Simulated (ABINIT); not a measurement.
# CdSe (F-43m): a self-consistent loop beyond G0W0, cycle by cycle, part 3 of 3

How far does self-consistency move the gap of CdSe (F-43m)?

ABINIT 10.8.3; PBE and many-body steps on it, plane waves. Known limits of the many-body steps: not at the basis limit; mesh may overstate the screening; no spin-orbit coupling; coarse k mesh.

So far. Step 10 (evGW, cycle 1): Against G0W0 in ABINIT (4×4×4 mesh, 125 bands, screening to 130.6 eV, Godby-Needs plasmon pole), the gap moves by +0.268 eV. Step 13 (evGW, cycle 2): Against the cycle before, the gap moves by +0.017 eV.

## Step 15: Screening, 4×4×4 mesh, 125 bands, screening to 130.6 eV

This step: RPA screening on PBE from quasiparticle energies, plane waves, norm-conserving pseudopotentials.

run.abi

```
acell 3*1.0 Angstrom
rprim 
  0.000000000000 3.025000000000 3.025000000000
  3.025000000000 0.000000000000 3.025000000000
  3.025000000000 3.025000000000 0.000000000000
ntypat 2
znucl 48 34
natom 2
typat 1 2
xred 
  0.000000000000 0.000000000000 0.000000000000
  0.750000000000 0.750000000000 0.750000000000
pp_dirpath "pseudos"
pseudos "Cd.upf, Se.upf"
ecut 48
ngkpt 4 4 4
nshiftk 1
shiftk 0 0 0
kptopt 1
chksymbreak 0
istwfk *1
occopt 1
irdwfk 1
optdriver 3
nband 125
ecuteps 4.8
inclvkb 2
awtr 1
symchi 1
irdqps 1
gwcalctyp 10
nqptdm 7
qptdm 
  0.2500000000 0.0000000000 0.0000000000
  0.5000000000 0.0000000000 0.0000000000
  0.2500000000 0.2500000000 0.0000000000
  0.5000000000 0.2500000000 0.0000000000
  -0.2500000000 0.2500000000 0.0000000000
  0.5000000000 0.5000000000 0.0000000000
  -0.2500000000 0.5000000000 0.2500000000
indata_prefix "in"
outdata_prefix "out"
tmpdata_prefix "tmp"
```

mrgscr.stdin

```
2
merged
q0_SCR
out_SCR
1
```

On the command line:

```sh
OMP_NUM_THREADS=1 mpirun -n 8 abinit run.abi > log; mrgscr < mrgscr.stdin
```

Numbers of over 12 decimals in the logs are rounded to 6 here.

Log:

```text
.Version 10.8.3 of ABINIT. v10.8.2 released Aug 2026.

 Symmetries : space group F-4 3 m (#216); Bravais cF (face-center cubic)
[... echo of the input left out ...]
== DATASET  1 ==================================================================
-   mpi_nproc: 8, omp_nthreads: 1 (-1 if OMP is not activated)

--- !DatasetInfo
iteration_state: {dtset: 1, }
dimensions: {natom: 2, nkpt: 8, mband: 125, nsppol: 1, nspinor: 1, nspden: 1, mpw: 5961, }
cutoff_energies: {ecut:  48.0, pawecutdg:  -1.0, }
[...]
q-point number  1        q = ( 0.250000, 0.000000, 0.000000) [r.l.u.]
--------------------------------------------------------------------------------
[... chi0 elements left out ...]
  Average fulfillment of the sum rule on Im[epsilon] for q-point    2 :     58.89  [%]

--------------------------------------------------------------------------------
  q-point number  2        q = ( 0.500000, 0.000000, 0.000000) [r.l.u.]
--------------------------------------------------------------------------------
[... chi0 elements left out ...]
  Average fulfillment of the sum rule on Im[epsilon] for q-point    3 :     54.29  [%]

 [... 5 further q-points ...]
```

Elapsed: 42 s, on 8 MPI ranks of Arm Neoverse V1, shared host; peak memory 2.5 GiB.

This step gave:

| Quantity | Value |
| --- | --- |
| plasma frequency | 33.10 eV |
| plane waves in the screening matrix | 169 |

This screening reads the quasiparticle levels of the cycle before.

## Step 16: evGW, cycle 3

This step: evGW on PBE, plane waves, norm-conserving pseudopotentials.

Edit run.abi of step 15 so:

```diff
@@ -23,12 +23,10 @@
 irdwfk 1
-optdriver 3
+optdriver 4
 nband 125
-ecuteps 4.8
-inclvkb 2
-awtr 1
-symchi 1
-irdqps 1
 gwcalctyp 10
-nqptdm 7
-qptdm 
+ecutsigx 48
+symsigma 1
+nkptgw 8
+kptgw 
+  0.0000000000 0.0000000000 0.0000000000
   0.2500000000 0.0000000000 0.0000000000
@@ -40,2 +38,15 @@
   -0.2500000000 0.5000000000 0.2500000000
+bdgw 
+  15 32
+  15 32
+  15 32
+  15 32
+  15 32
+  15 32
+  15 32
+  15 32
+ecuteps 4.8
+irdscr 1
+ppmodel 1
+irdqps 1
 indata_prefix "in"
```

On the command line:

```sh
OMP_NUM_THREADS=1 mpirun -n 8 abinit run.abi > log
```

Log:

```text
.Version 10.8.3 of ABINIT. v10.8.2 released Aug 2026.

 Symmetries : space group F-4 3 m (#216); Bravais cF (face-center cubic)
[... echo of the input left out ...]
== DATASET  1 ==================================================================
-   mpi_nproc: 8, omp_nthreads: 1 (-1 if OMP is not activated)

--- !DatasetInfo
iteration_state: {dtset: 1, }
dimensions: {natom: 2, nkpt: 8, mband: 125, nsppol: 1, nspinor: 1, nspden: 1, mpw: 5961, }
cutoff_energies: {ecut:  48.0, pawecutdg:  -1.0, }
[...]
.  kptgw no:  3; Maximum DeltaE = (  -0.003   0.000) for band index: 17
[...]
.  kptgw no:  7; Maximum DeltaE = (  -0.002   0.000) for band index: 15
.  kptgw no:  8; Maximum DeltaE = (  -0.003   0.000) for band index: 18

== END DATASET(S) ==============================================================
================================================================================

 -outvars: echo values of variables after computation  --------
           etotal      0.0000000000E+00
            nband         125
             nkpt           8
          spgroup         216
 [... the other variables as echoed above ...]

 Calculation completed.
```

Elapsed: 1.8 min, on 8 MPI ranks; peak memory 4.8 GiB.

Numbers from this step:

```
quasiparticle gap on the mesh                         : 1.524 eV
gap of the density functional on the mesh             : 0.6395 eV
k of the valence top                                  : 0, 0, 0
k of the conduction bottom                            : 0, 0, 0
least direct quasiparticle gap on the computed points : 1.524 eV
```

Against the cycle before, the gap moves by +0.003 eV.

## Step 17: Side by side

Times are wall times on 8 MPI ranks of Arm Neoverse V1, shared host, good to a factor of about two. A run's time includes the screening step that it read.

```csv
run,mesh,bands,screening cutoff (eV),DFT gap (eV),gap on the mesh (eV),direct (eV),ε∞ used,time
G0W0,4×4×4,125,130.6,0.639,1.236,1.236,36.92,56 s
"evGW0, cycle 1",4×4×4,125,130.6,0.639,1.385,1.385,36.92,2.7 min
"evGW0, cycle 2",4×4×4,125,130.6,0.639,1.333,1.333,36.92,2.7 min
"evGW0, cycle 3",4×4×4,125,130.6,0.639,1.335,1.335,36.92,2.7 min
"evGW, cycle 1",4×4×4,125,130.6,0.639,1.504,1.504,18.71,2.8 min
"evGW, cycle 2",4×4×4,125,130.6,0.639,1.521,1.521,17.15,2.8 min
"evGW, cycle 3",4×4×4,125,130.6,0.639,1.524,1.524,16.99,2.6 min
```

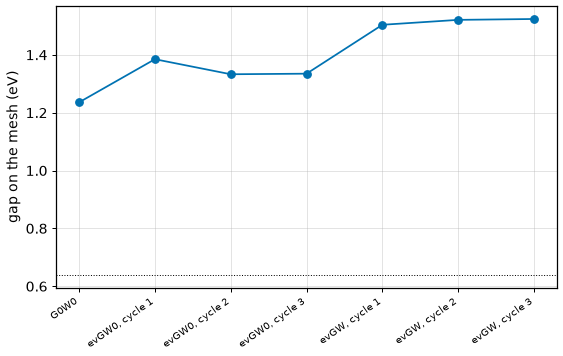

The gap through the cycles; the dotted line is the starting gap.

## Step 18: What came out

| Quantity | Value |
| --- | --- |
| G0W0 | 1.236 eV |
| evGW0, cycle 1 | 1.385 eV |
| evGW0, cycle 2 | 1.333 eV |
| evGW0, cycle 3 | 1.335 eV |
| evGW, cycle 1 | 1.504 eV |
| evGW, cycle 2 | 1.521 eV |
| evGW, cycle 3 | 1.524 eV |
| known limits | not at the basis limit; mesh may overstate the screening; no spin-orbit coupling; coarse k mesh |

In words: Only the bands that the input lists are updated; the others, empty or deep, keep the functional's energies or take a rigid shift. The evGW loop starts from the last levels of evGW0, so its cycles and time come on top of those. evGW0 ends at 1.33 eV, +0.10 eV from G0W0, after 3 cycles that took 5.6 min beside the first screening; the last moved the gap by 0.002 eV. evGW ends at 1.52 eV, +0.29 eV from G0W0, after 3 cycles that took 8.2 min beside the first screening; the last moved the gap by 0.003 eV. The first cycle of evGW0 takes the full correction, without the factor Z, so it overshoots the one-shot value. Against experiment, by evGW, cycle 3: the direct gap of 1.52 eV lies −0.17 eV from the measured 1.69 ± 0.02 eV (direct, 300 K, on GaAs(100), 2010). An exciton line or allowed optical edge lies below the quasiparticle gap by the binding energy; a forbidden edge can push the onset above it. These are gaps on the mesh, at modest bands and cutoff. The calculation has static nuclei and no excitons; a measured gap holds zero-point and thermal motion, which mostly lowers it. Bands and cutoff are finite, so the gap is not at the basis limit. The miss can reach some tenths of an eV and take either sign; the mesh is an error of its own. The 4×4×4 mesh is coarse for this cell, which bears on the long-range parts of exchange and screening. For the PBE start: The RPA ε∞ on this mesh reaches over 25; with a narrow direct gap a coarse mesh can overstate it, and the correction is then too small. In the updated screening the q = 0 part is built from Kohn-Sham bands under a rigid shift, the other q from the quasiparticle levels. The many-body steps are scalar-relativistic: spin-orbit coupling is not in them.

[Paths, hosts, dates, memory and timing lines, banners, echoed tables and standing remarks are left out of the program output.]

[Logs are printed without paths, hosts, clocks, repeated set-up lines and the standing remarks that a program may print on its own settings, such as how far it seeks lower states.]

[Runs of the session that timed out or met a known fault of the program may be left out.]

[Hosts, paths, dates, database ids (printed as entryN), source tags and the programs' standing remarks are cut or masked in the printed files.]

[G0W0 gaps are taken among the corrected bands and points alone; a level outside them can change the order at an edge.]

[Where the unnamed code stands beside ABINIT at settings called matched, ABINIT's density can come from a denser mesh and the files from another edition; pairs whose starting gaps differed by over 0.03 eV were left out, so agreement reads better than it is.]
